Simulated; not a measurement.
# Magnons of FePt

Tetraferroplatinum (FePt) in the tetragonal space group P4/mmm, with a = 2.724 Å and c = 3.720 Å. Magnons computed with PBEsol, from exchange couplings between the atomic moments.

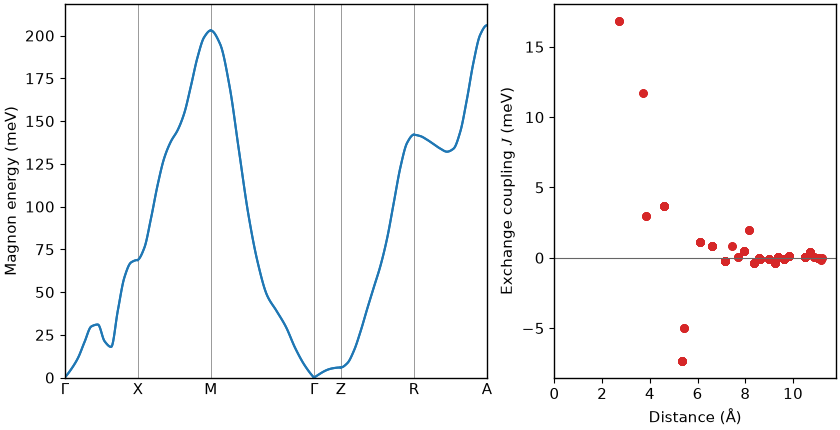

The order computed is antiferromagnetic, with moments of 2.91 μB on Fe. Of the magnetic orders that were compared for this material it has the lowest energy; the real crystal may still order differently. Two branches, one for each magnetic atom of the cell and coinciding, reach up to 206.0 meV, at A. The right-hand panel shows the strongest couplings. The largest, 16.8 meV between Fe atoms 2.72 Å apart, favours parallel moments. Energies are minus the sum of J e·e′ over all pairs, each counted twice, with unit vectors e. The energy of a magnon is set by couplings divided by the moment that turns. Here that is 3.3 μB an atom, more than the 2.9 μB inside the region counted as the atom: part of the spin density lies outside it. The path runs in the Brillouin zone of the magnetic cell, which is smaller than that of the crystal. Spin–orbit coupling, which would open a small gap at Γ, and the damping by electron–hole excitations are left out. In a metal that damping can wash out the upper part of the spectrum.

Measured cost: 9.9 min on 2 threads of Arm Neoverse V2, shared host (SCF, exchange couplings and bands, from a saved state, PBEsol, spin-polarised, FePt, 4 atoms, k-mesh 12×12×5, cutoff 420 eV). The earlier runs whose files it reads are not counted.
